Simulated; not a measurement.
**BN: single-point calculation**

BN (4 atoms in the cell), computed with DFT r2SCAN, scalar-relativistic, plane waves, PAW, no spin polarisation.

The structure derives from a Materials Project entry. Figures and captions count atoms from 1; the log counts them from 0 in places.

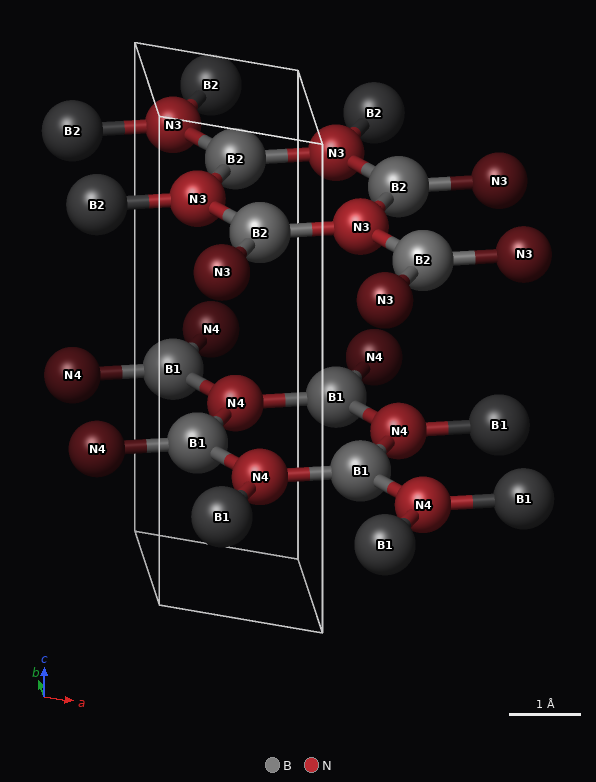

Fig. 1: The structure as given in the input (ball-and-stick view of the cell of the calculation, repeated 2 × 2 × 1, seen at an oblique angle; neighbours outside the cell are drawn fainter; atoms are numbered from 1 in the order of the input). An atom can appear more than once, as a periodic image.

## Input
```yaml
crystal:
  lattice:
    - [2.5124282281, 0.0, 0.0]
    - [-1.2562141141, 2.1758266707, 0.0]
    - [0.0, 0.0, 7.707265]
  atoms:
    - { symbol: B, position: [0.33333333, 0.66666667, 0.25] }
    - { symbol: B, position: [0.66666667, 0.33333333, 0.75] }
    - { symbol: "N", position: [0.33333333, 0.66666667, 0.75] }
    - { symbol: "N", position: [0.66666667, 0.33333333, 0.25] }
basis:
  ecutwfc: 500
kpoints:
  mp_grid: { grid: [12, 12, 4] }
hamiltonian:
  xc: r2scan
scf:
  occupations: { method: gaussian, width: 0.1 }
output:
  forces: true
  stress: true
  eigenvalues: true
```

Machine: 2 threads of Intel Xeon (Granite Rapids), 192 GiB of memory available, shared host.

Launched with:
```bash
dft run input.yaml --threads 2 --pin off --max-ram 5120MiB --backend cpu --events-out ev --progress --plain --runs-dir out
```

## The program's output
```
Engine: dft, x86_64-unknown-linux-gnu
Pseudopotentials: kind: paw
Pseudopotential: B, paw, valence charge 3, recommended cutoff 500 eV (meta_gga), B.paw
Pseudopotential: N, paw, valence charge 5, recommended cutoff 500 eV (meta_gga), N.paw
Functional definition: r2SCAN
  parameter k0 = 0.174
  parameter k1 = 0.065
  parameter a1 = 4.9479
  exchange = r2scan_x(k0 = k0, k1 = k1, a1 = a1)
  correlation = r2scan_c
Crystal: 4 atoms, lattice volume = 42.133 Å³
Basis set: ecut = 500 eV, 1067 PW (Γ), exchange–correlation on 80×80×240 points (64 copies of the dense FFT grid, shifted against one another)
Bands: 12, of which v1, the nominal top of the filled ones, is band 8 counted from 1 (7 counted from 0)
Symmetry: 24 space group operations
Space group: P63/mmc (ITA 194), of the structure as read, at distance tolerance 3.5e-5 Å
k-points: 57 of 576
Non-local potential: B, projectors of the file, l = 0: 2, l = 1: 2, l = 2: 1
Non-local potential: N, projectors of the file, l = 0: 2, l = 1: 2, l = 2: 1
PAW form: soft (Blöchl's): semilocal exchange-correlation on the pseudo side does not see the compensation charge
PAW frozen core: B, regenerated for the run's functional (the file was generated under x = pbe(κ = 0.804, μ = 0.2195149727645171), c = pbe(β = 0.06672455060314922))
PAW frozen core: N, regenerated for the run's functional (the file was generated under x = pbe(κ = 0.804, μ = 0.2195149727645171), c = pbe(β = 0.06672455060314922))
PAW one-centre angular grid: B, 302 points (default); XC on 160 Gauss nodes
PAW one-centre angular grid: N, 302 points (default); XC on 160 Gauss nodes
Initial density: superposition of atomic densities (neutral atoms: chi_scale 0, normalization atom), corrected by the library's trained network
Initial wavefunctions: pseudopotential atomic-orbital guess
Functional: x = r2scan, c = r2scan; τ floored in thin density (d = 2e-4 eV/Å³)
SCF iter   1: F=—  HF=-1088.092931 eV  |F-HF|=—  |Δ(HF+E_count)|=         —  Δρ=7.99e-3  dr2=1.73e-2  dr2_τ=6.68e-1  ethr=1.77e-3  ⟨swp⟩=6.4  Hψ=4283  notcnv=0
preconditioner: auto → none  [insulator: Δε(μ)=4.865 eV  Ē_g=16.445 eV  σ=0.100 eV  W_gap=1.00  n_scr=4 (ndim 8)  ℏωp=22.9 eV  f_vac=0.162  D(μ)=0.00/eV (n_scr^D=0)  ε∞_Penn≈2.9]
SCF iter   2: F=—  HF=-1088.224899 eV  |F-HF|=—  |Δ(HF+E_count)|=   1.32e-1  Δρ=4.97e-3  dr2=4.17e-3  dr2_τ=2.89e-4  ethr=1.08e-4  ⟨swp⟩=2.0  Hψ=1825  notcnv=0
SCF iter   3: F=—  HF=-1088.224906 eV  |F-HF|=—  |Δ(HF+E_count)|=   7.23e-6  Δρ=9.06e-4  dr2=2.91e-4  dr2_τ=1.23e-4  ethr=2.60e-5  ⟨swp⟩=2.1  Hψ=1154  notcnv=0
SCF iter   4: F=—  HF=-1088.224859 eV  |F-HF|=—  |Δ(HF+E_count)|=   4.67e-5  Δρ=3.06e-4  dr2=3.13e-5  dr2_τ=2.16e-6  ethr=1.82e-6  ⟨swp⟩=2.0  Hψ=1108  notcnv=0
SCF iter   5: F=—  HF=-1088.224851 eV  |F-HF|=—  |Δ(HF+E_count)|=   8.17e-6  Δρ=1.32e-4  dr2=4.96e-6  dr2_τ=4.30e-7  ethr=1.96e-7  ⟨swp⟩=2.0  Hψ=1116  notcnv=0
SCF iter   6: F=—  HF=-1088.224852 eV  |F-HF|=—  |Δ(HF+E_count)|=   7.68e-7  Δρ=5.48e-5  dr2=8.97e-7  dr2_τ=1.54e-8  ethr=3.10e-8  ⟨swp⟩=2.1  Hψ=1038  notcnv=0
SCF iter   7: F=-1088.224852 eV  HF=-1088.224852 eV  |F-HF|=7.72e-9  |Δ(HF+E_count)|=   1.36e-9  Δρ=1.13e-5  dr2=3.58e-8  dr2_τ=6.64e-10  ethr=6.25e-10  ⟨swp⟩=3.6  Hψ=3208  notcnv=0
SCF 1 converged in 7 iterations: F = -1088.224852 eV  dr2 = 3.58e-8
  greatest PAW one-centre occupation: 0.804 electrons in one spin orbital (limit 2), on the N atom at site 3 (counted from 0), in its partial waves of l = 0
```

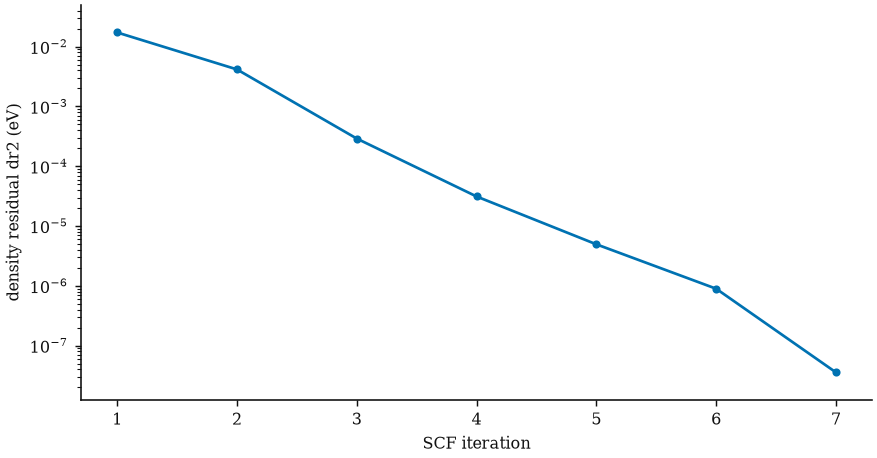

Fig. 2: Convergence of the self-consistent field: density residual dr2 against the SCF iteration. The residual falls at every step.

```
SCF converged after 7 iterations
Free energy (F): -1088.224852 eV
Harris-Foulkes:  -1088.224852 eV  (|F-HF|=7.72e-9)
Internal energy: -1088.224852 eV  (E = F + TS)
E sigma→0 (E₀):  -1088.224852 eV
Fermi energy:    5.396182 eV
--- Per-component energies (eV) ---
  E_band       = -71.669796
  E_kinetic    = 365.654439
  E_local      = -854.423502  (includes V_loc(G=0)·N_el)
  E_nonlocal   = 113.812973
  E_hartree    = 293.708203
  E_xc         = -181.490664
  E_vxc        = -251.843232  (∫ρ·V_xc dr)
  E_paw        = -419.497238  (= ΣΔE_a)
  E_vpaw       = -46.844445  (= ΣTr[D̂ρ^β])
  E_aug_tail   = 0.000041  (compensation charges beyond the density's cutoff)
  E_vtau       = 14.559237  (kinetic-family band-sum trace: ∫τ·v_τ [+ j·A + Jᵃ·Aᵃ] dr)
  E_ewald      = -405.893091
  E_core_change = -0.096013  (= ΣΔE_core)
  E_smearing   = -0.000000  (= −TS)
  E_closure    = 0.000000  (closes the sum)
  Σ components = -1088.224852   (vs F -1088.224852, Δ=0.00e0)
--- Forces (eV/Å), atoms counted from 1 ---
  atom   1  B     -0.00000000     0.00000000     0.00000000
  atom   2  B      0.00000000     0.00000000     0.00000000
  atom   3  N      0.00000000    -0.00000000     0.00000000
  atom   4  N     -0.00000000     0.00000000     0.00000000
  max |Σ_I F_I| component: 1.48e-16 eV/Å
--- Stress (GPa, compression-positive) ---
       -4.381911      -0.000000       0.000000
       -0.000000      -4.381911       0.000000
        0.000000       0.000000      -0.982091
  P = ⅓ Tr σ = -3.2486 GPa (-32.486 kbar)
--- Band table (eV; the first three rows and the last of 57) ---
  k-point 0: bands = ["-15.6733", "-15.5893", "-2.8558", "-1.8539", "1.6020", "1.6020", "1.6098", "1.6098", "7.8194", "12.0202", "14.5850", "15.2932"]
  k-point 1: bands = ["-15.6612", "-15.6018", "-2.7264", "-2.0218", "1.6031", "1.6031", "1.6086", "1.6086", "8.2837", "11.0610", "15.2180", "15.2985"]
  k-point 2: bands = ["-15.6317", "-15.6317", "-2.3929", "-2.3929", "1.6059", "1.6059", "1.6059", "1.6059", "9.5047", "9.5047", "15.3114", "15.3114"]
  k-point 56: bands = ["-11.9109", "-11.9109", "-5.1162", "-5.1162", "-4.5004", "-4.5004", "2.9699", "2.9699", "8.2698", "8.2698", "15.5344", "15.5344"]
```

## Summary

```json
{"quantity": "outcome", "value": "converged"}
{"quantity": "space group (tolerance 0.01 Å)", "value": "P6₃/mmc (194)"}
{"quantity": "electrons treated", "value": "16"}
{"quantity": "free energy", "value": "−1088.2249 eV"}
{"quantity": "Fermi energy", "value": "5.396 eV"}
{"quantity": "gap on the k-point mesh", "value": "4.85 eV"}
{"quantity": "pressure", "value": "−3.25 GPa"}
{"quantity": "largest force (length of the vector)", "value": "under 0.001 eV/Å"}
{"quantity": "wall time", "value": "1.2 s (CPU time 2.2 s)"}
{"quantity": "peak memory", "value": "0.45 GiB"}
```
